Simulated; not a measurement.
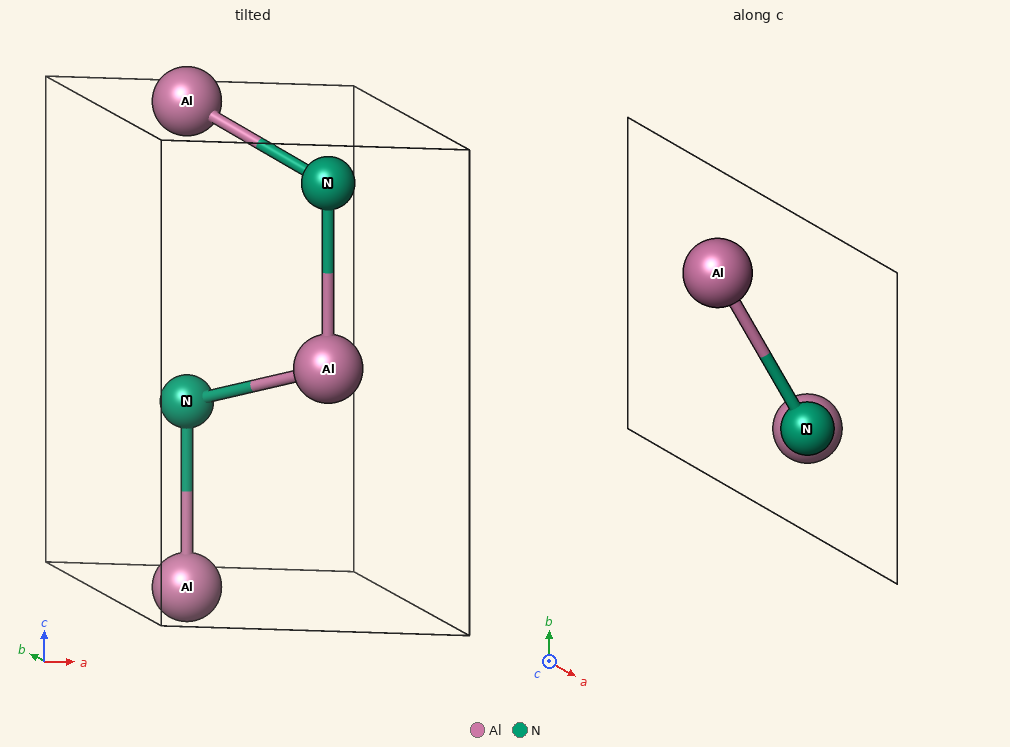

The image is a ball-and-stick drawing of a crystal, viewed slightly off an axis and along the c axis. The outline marks the conventional unit cell.

AlN, space group P6_3mc (No. 186), a = 3.11 Å, b = 3.11 Å, c = 4.98 Å, α = 90.00°, β = 90.00°, γ = 120.00°.

Method used: DFT PBEsol, scalar-relativistic, plane waves, PAW. It ran with a 420 eV plane-wave basis, a 12×12×6 sampling of the Brillouin zone, no spin polarisation.

**Does it come out as a metal, or with a gap?**

An insulator at this level, with a gap of 4.10 eV on the k-mesh (the true edges may lie between mesh points, so the gap can be somewhat smaller).

**How large is ε∞?**

ε∞ averages 4.6.

The starting point was a structure listed in the Materials Project. Earlier steps of the study may have refined or changed the cell and positions. It went into a calculation with the program.

Time and hardware: the PBEsol phonon run behind this took 42 s (wall time) on 4 threads of Intel Xeon at 2.7 GHz, with a peak memory of 0.82 GiB. The host was shared, so the time is rough. The program was a development build.
